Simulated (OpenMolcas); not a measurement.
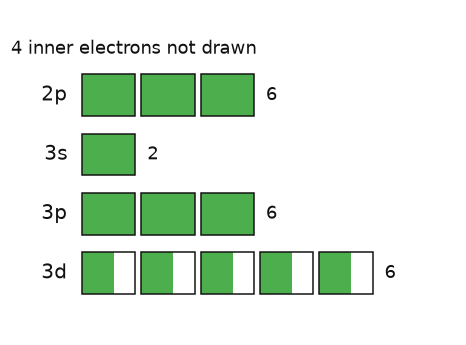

Figure 1. The outer shells of the leading configuration of the lowest level: a box for each of the 2l + 1 orbitals, shaded by the share of the shell that is filled, with the electron count at the right.

**Multiconfigurational calculation, with input and output: Ni⁴⁺**

System: Ni⁴⁺, among 6 point charges of −2 e at 2.17 Å, octahedron (Oh), whose field is part of the energies.
Method: state-averaged SS-CASPT2, IPEA shift 0.25, imaginary shift 0.1 hartree, closed shells 3s 3p correlated, active space 6 electrons in the shell 3d, basis ANO-RCC-VDZP, DKH2 scalar Hamiltonian, spin-orbit coupling by RASSI with atomic mean-field integrals (OpenMolcas).

Summary:

- outcome: converged; degenerate states are split by up to 212 cm⁻¹
- energy of the lowest spin-free term: −1527.00484 hartree
- energy of the lowest spin-orbit level: −1527.00853 hartree
- CASPT2 correlation energy: −0.2947 hartree
- largest spread among components of a term: 211.7 cm⁻¹
- lowest reference weight: 0.956
- hardware: 1 CPU thread, shared host
- wall time: 6.6 s

Remarks:

The components of ³T1, which symmetry makes degenerate, are split by 212 cm⁻¹ in CASPT2, and those of 9 more by over 50 cm⁻¹. This is an artefact; the levels of such states rest on averages and are uncertain by about as much. Limits: point charges lack covalency, field too small at true ligand charges; small active space favours high spin, ground spin may be wrong.

The input:
```
&GATEWAY
Coord
1

Ni 0.0 0.0 0.0
Basis=ANO-RCC-VDZP
Group=XYZ
NoMove
AngMom=0.0 0.0 0.0
AMFI
XField
3 Angstrom 0
2.170000 0.000000 0.000000 -2.000000
0.000000 2.170000 0.000000 -2.000000
0.000000 0.000000 2.170000 -2.000000
&SEWARD
&RASSCF
FileOrb=start.orb
Symmetry=1
Spin=5
nActEl=6 0 0
Inactive=3 6
Ras2=5 0
CIRoot=5 5 1
SDav=5
CIMx=300
Iter=120 100
PrWF=0.3
OrbListing=Nothing
MaxOrb=0
>>> COPY $Project.JobIph JOB001
&RASSCF
FileOrb=start.orb
Symmetry=1
Spin=3
nActEl=6 0 0
Inactive=3 6
Ras2=5 0
CIRoot=45 45 1
SDav=45
CIMx=300
Iter=120 100
PrWF=0.3
OrbListing=Nothing
MaxOrb=0
>>> COPY $Project.JobIph JOB002
&RASSCF
FileOrb=start.orb
Symmetry=1
Spin=1
nActEl=6 0 0
Inactive=3 6
Ras2=5 0
CIRoot=50 50 1
SDav=50
CIMx=300
Iter=120 100
PrWF=0.3
OrbListing=Nothing
MaxOrb=0
>>> COPY $Project.JobIph JOB003
&RASSI
NrOfJobIphs=3 5 45 50
1 2 3 4 5
1 2 3 4 5 6 7 8 9 10 11 12 13 14 15 16 17 18 19 20 21 22 23 24 25 26 27
28 29 30 31 32 33 34 35 36 37 38 39 40 41 42 43 44 45
1 2 3 4 5 6 7 8 9 10 11 12 13 14 15 16 17 18 19 20 21 22 23 24 25 26 27
28 29 30 31 32 33 34 35 36 37 38 39 40 41 42 43 44 45 46 47 48 49 50
IphNames
JOB001
JOB002
JOB003
EJob
SpinOrbit
DIPRint=1.0
SOCoupling=1000.0
Subsets=2
Property=9
'ANGMOM' 1 'ANGMOM' 2 'ANGMOM' 3 'MLTPL  1' 1 'MLTPL  1' 2 'MLTPL  1' 3
'AMFI' 1 'AMFI' 2 'AMFI' 3
SOProperty=3
'ANGMOM' 1 'ANGMOM' 2 'ANGMOM' 3
>>> COPY JOB001 $Project.JobIph
&CASPT2
Multistate=5 1 2 3 4 5
NoMult
Frozen=2 3
IPEA=0.25
Imaginary=0.1
MaxIter=60
WThr=0.0 0.3 0.05
PrWF=0.5
NoMix
>>> COPY JOB002 $Project.JobIph
&CASPT2
Multistate=45 1 2 3 4 5 6 7 8 9 10 11 12 13 14 15 16 17 18 19 20 21 22
23 24 25 26 27 28 29 30 31 32 33 34 35 36 37 38 39 40 41 42 43 44 45
NoMult
Frozen=2 3
IPEA=0.25
Imaginary=0.1
MaxIter=60
WThr=0.0 0.3 0.05
PrWF=0.5
NoMix
>>> COPY JOB003 $Project.JobIph
&CASPT2
Multistate=50 1 2 3 4 5 6 7 8 9 10 11 12 13 14 15 16 17 18 19 20 21 22
23 24 25 26 27 28 29 30 31 32 33 34 35 36 37 38 39 40 41 42 43 44 45 46
47 48 49 50
NoMult
Frozen=2 3
IPEA=0.25
Imaginary=0.1
MaxIter=60
WThr=0.0 0.3 0.05
PrWF=0.5
NoMix
```

The file start.orb holds starting orbitals from an earlier step. A driver script formed the levels outside the program, from RASSI's spin-orbit matrix and the CASPT2 energies (for multi-state variants, the effective Hamiltonian), averaged over the components of each term or state. The log and the time are those of the CASPT2 step.

Launched with:
```bash
OMP_NUM_THREADS=1 MOLCAS_MEM=1689 MOLCAS_PROJECT=a pymolcas a.inp > a.log  # once for each step of the input, in one work folder
```

Output (extracts):
```
--- CASPT2 ---
Orbital specifications:
      -----------------------

      Symmetry species                           1   2
                                                ag  au
      Frozen orbitals                            2   3
      Inactive orbitals                          1   3
      Active orbitals                            5   0
      Secondary orbitals                         7  13
      Deleted orbitals                           0   0
      Number of basis functions                 15  19
Type of calculation                        SS-CASPT2
      Fock operator                              state-specific
      IPEA shift                                 0.25
      Real shift                                 0.00
      Imaginary shift                            0.10
      The input orbitals will be transformed to quasi-canonical
Reference energy:       -1526.7101279223
      E2 (Non-variational):      -0.2946622996
      Shift correction:          -0.0000514871
      E2 (Variational):          -0.2947137867
      Total energy:           -1527.0048417090
      Residual norm:              0.0000004334
      Reference weight:           0.96512
      Contributions to the CASPT2 correlation energy
      Active & Virtual Only:         -0.0844303551
      One Inactive Excited:          -0.1469041001
      Two Inactive Excited:          -0.0633278443
Reference energy:       -1526.7101279223
      E2 (Non-variational):      -0.2946623005
      Shift correction:          -0.0000514740
      E2 (Variational):          -0.2947137745
      Total energy:           -1527.0048416968
      Residual norm:              0.0000004319
      Reference weight:           0.96512
      Contributions to the CASPT2 correlation energy
      Active & Virtual Only:         -0.0844300996
      One Inactive Excited:          -0.1469043669
      Two Inactive Excited:          -0.0633278339
::    CASPT2 Root  1     Total energy:  -1527.00484171
::    CASPT2 Root  2     Total energy:  -1527.00484170
::    CASPT2 Root  3     Total energy:  -1527.00484247
::    CASPT2 Root  4     Total energy:  -1526.99650803
::    CASPT2 Root  5     Total energy:  -1526.99651074
--- CASPT2 ---
Orbital specifications:
      -----------------------

      Symmetry species                           1   2
                                                ag  au
      Frozen orbitals                            2   3
      Inactive orbitals                          1   3
      Active orbitals                            5   0
      Secondary orbitals                         7  13
      Deleted orbitals                           0   0
      Number of basis functions                 15  19
Type of calculation                        SS-CASPT2
      Fock operator                              state-specific
      IPEA shift                                 0.25
      Real shift                                 0.00
      Imaginary shift                            0.10
      The input orbitals will be transformed to quasi-canonical
Reference energy:       -1526.5791520208
      E2 (Non-variational):      -0.2980619646
      Shift correction:          -0.0000509411
      E2 (Variational):          -0.2981129057
      Total energy:           -1526.8772649265
      Residual norm:              0.0000001409
      Reference weight:           0.96486
      Contributions to the CASPT2 correlation energy
      Active & Virtual Only:         -0.0834616830
      One Inactive Excited:          -0.1569236199
      Two Inactive Excited:          -0.0576766617
Reference energy:       -1526.5791520208
      E2 (Non-variational):      -0.2980587504
      Shift correction:          -0.0000509405
      E2 (Variational):          -0.2981096909
      Total energy:           -1526.8772617117
      Residual norm:              0.0000001411
      Reference weight:           0.96486
      Contributions to the CASPT2 correlation energy
      Active & Virtual Only:         -0.0834614832
      One Inactive Excited:          -0.1569205947
      Two Inactive Excited:          -0.0576766725
::    CASPT2 Root  1     Total energy:  -1526.87726493
::    CASPT2 Root  2     Total energy:  -1526.87726171
::    CASPT2 Root  3     Total energy:  -1526.87717201
::    CASPT2 Root  4     Total energy:  -1526.87489847
::    CASPT2 Root  5     Total energy:  -1526.87512731
::    CASPT2 Root  6     Total energy:  -1526.87492755
::    CASPT2 Root  7     Total energy:  -1526.87249970
::    CASPT2 Root  8     Total energy:  -1526.87261683
::    CASPT2 Root  9     Total energy:  -1526.87261856
::    CASPT2 Root 10     Total energy:  -1526.87039660
::    CASPT2 Root 11     Total energy:  -1526.87057023
::    CASPT2 Root 12     Total energy:  -1526.87770138
::    CASPT2 Root 13     Total energy:  -1526.87765572
::    CASPT2 Root 14     Total energy:  -1526.87772789
::    CASPT2 Root 15     Total energy:  -1526.86466523
::    CASPT2 Root 16     Total energy:  -1526.86480469
::    CASPT2 Root 17     Total energy:  -1526.86475531
::    CASPT2 Root 18     Total energy:  -1526.86283686
::    CASPT2 Root 19     Total energy:  -1526.86271596
::    CASPT2 Root 20     Total energy:  -1526.86354784
::    CASPT2 Root 21     Total energy:  -1526.86285102
::    CASPT2 Root 22     Total energy:  -1526.84801557
::    CASPT2 Root 23     Total energy:  -1526.84802258
::    CASPT2 Root 24     Total energy:  -1526.84800148
::    CASPT2 Root 25     Total energy:  -1526.84306067
::    CASPT2 Root 26     Total energy:  -1526.84304781
::    CASPT2 Root 27     Total energy:  -1526.84060194
::    CASPT2 Root 28     Total energy:  -1526.84055113
::    CASPT2 Root 29     Total energy:  -1526.84042462
::    CASPT2 Root 30     Total energy:  -1526.83965907
--- CASPT2 ---
Orbital specifications:
      -----------------------

      Symmetry species                           1   2
                                                ag  au
      Frozen orbitals                            2   3
      Inactive orbitals                          1   3
      Active orbitals                            5   0
      Secondary orbitals                         7  13
      Deleted orbitals                           0   0
      Number of basis functions                 15  19
Type of calculation                        SS-CASPT2
      Fock operator                              state-specific
      IPEA shift                                 0.25
      Real shift                                 0.00
      Imaginary shift                            0.10
      The input orbitals will be transformed to quasi-canonical
Reference energy:       -1526.5170611042
      E2 (Non-variational):      -0.2945506489
      Shift correction:          -0.0000475023
      E2 (Variational):          -0.2945981511
      Total energy:           -1526.8116592554
      Residual norm:              0.0000000738
      Reference weight:           0.96613
      Contributions to the CASPT2 correlation energy
      Active & Virtual Only:         -0.0819069547
      One Inactive Excited:          -0.1557308504
      Two Inactive Excited:          -0.0569128438
Reference energy:       -1526.5143295895
      E2 (Non-variational):      -0.2979797718
      Shift correction:          -0.0000503123
      E2 (Variational):          -0.2980300841
      Total energy:           -1526.8123596736
      Residual norm:              0.0000001039
      Reference weight:           0.96508
      Contributions to the CASPT2 correlation energy
      Active & Virtual Only:         -0.0826422910
      One Inactive Excited:          -0.1597195083
      Two Inactive Excited:          -0.0556179725
::    CASPT2 Root  1     Total energy:  -1526.81165926
::    CASPT2 Root  2     Total energy:  -1526.81235967
::    CASPT2 Root  3     Total energy:  -1526.81236871
::    CASPT2 Root  4     Total energy:  -1526.81155294
::    CASPT2 Root  5     Total energy:  -1526.80995646
::    CASPT2 Root  6     Total energy:  -1526.80994733
::    CASPT2 Root  7     Total energy:  -1526.80996679
::    CASPT2 Root  8     Total energy:  -1526.80551349
::    CASPT2 Root  9     Total energy:  -1526.80509972
::    CASPT2 Root 10     Total energy:  -1526.80537056
::    CASPT2 Root 11     Total energy:  -1526.80334593
::    CASPT2 Root 12     Total energy:  -1526.80338064
::    CASPT2 Root 13     Total energy:  -1526.80339117
::    CASPT2 Root 14     Total energy:  -1526.80820925
::    CASPT2 Root 15     Total energy:  -1526.80542588
::    CASPT2 Root 16     Total energy:  -1526.80542645
::    CASPT2 Root 17     Total energy:  -1526.80542891
::    CASPT2 Root 18     Total energy:  -1526.80393220
::    CASPT2 Root 19     Total energy:  -1526.80410794
::    CASPT2 Root 20     Total energy:  -1526.79688124
::    CASPT2 Root 21     Total energy:  -1526.79685811
::    CASPT2 Root 22     Total energy:  -1526.79679789
::    CASPT2 Root 23     Total energy:  -1526.77948089
::    CASPT2 Root 24     Total energy:  -1526.77730551
::    CASPT2 Root 25     Total energy:  -1526.77729390
::    CASPT2 Root 26     Total energy:  -1526.77725436
::    CASPT2 Root 27     Total energy:  -1526.76914070
::    CASPT2 Root 28     Total energy:  -1526.76915109
::    CASPT2 Root 29     Total energy:  -1526.72914092
::    CASPT2 Root 30     Total energy:  -1526.72678744
```

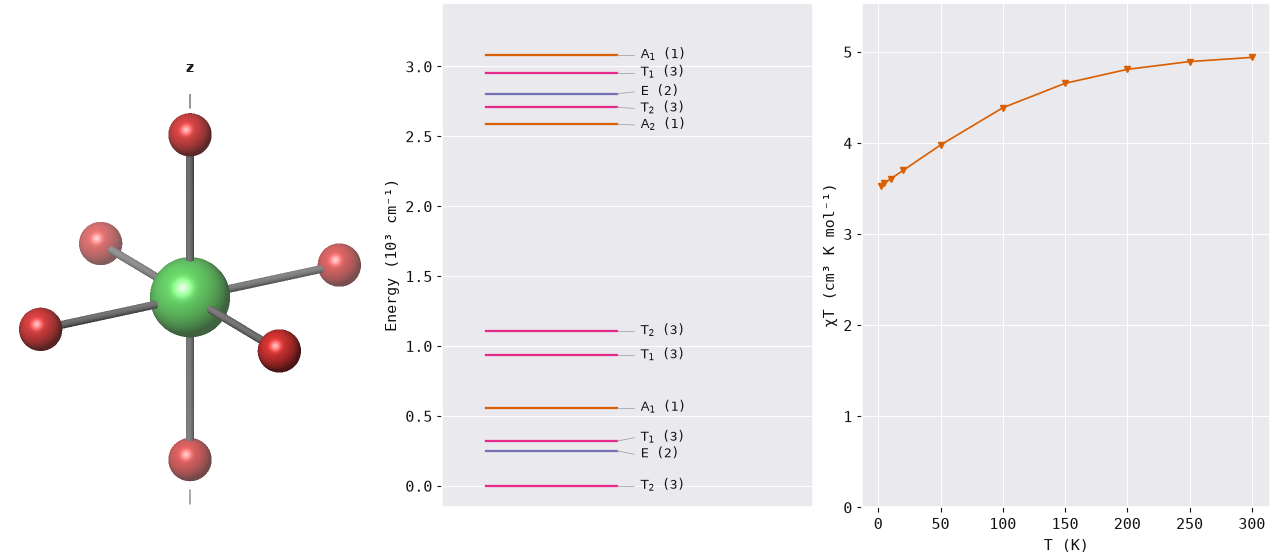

Figure 2. Ni⁴⁺ (3d⁶) among 6 point charges of −2 e at 2.17 Å, arranged as: octahedron (Oh), with its levels and susceptibility. Labels give the representation in O, Td, D4 or D3 as the site allows (double group for half-integer spin) where it could be assigned and, in brackets, the degeneracy; spin-free states, where drawn, share the zero of the spin-orbit levels. Powder susceptibility by Van Vleck's formula. The ground level is T₂, 3-fold degenerate, 100 % from states of spin multiplicity 5. The next level lies at 250 cm⁻¹ (E). χT is 3.53 cm³ K mol⁻¹ at 2 K and 4.94 at 300 K, an effective moment of 6.29 μB.
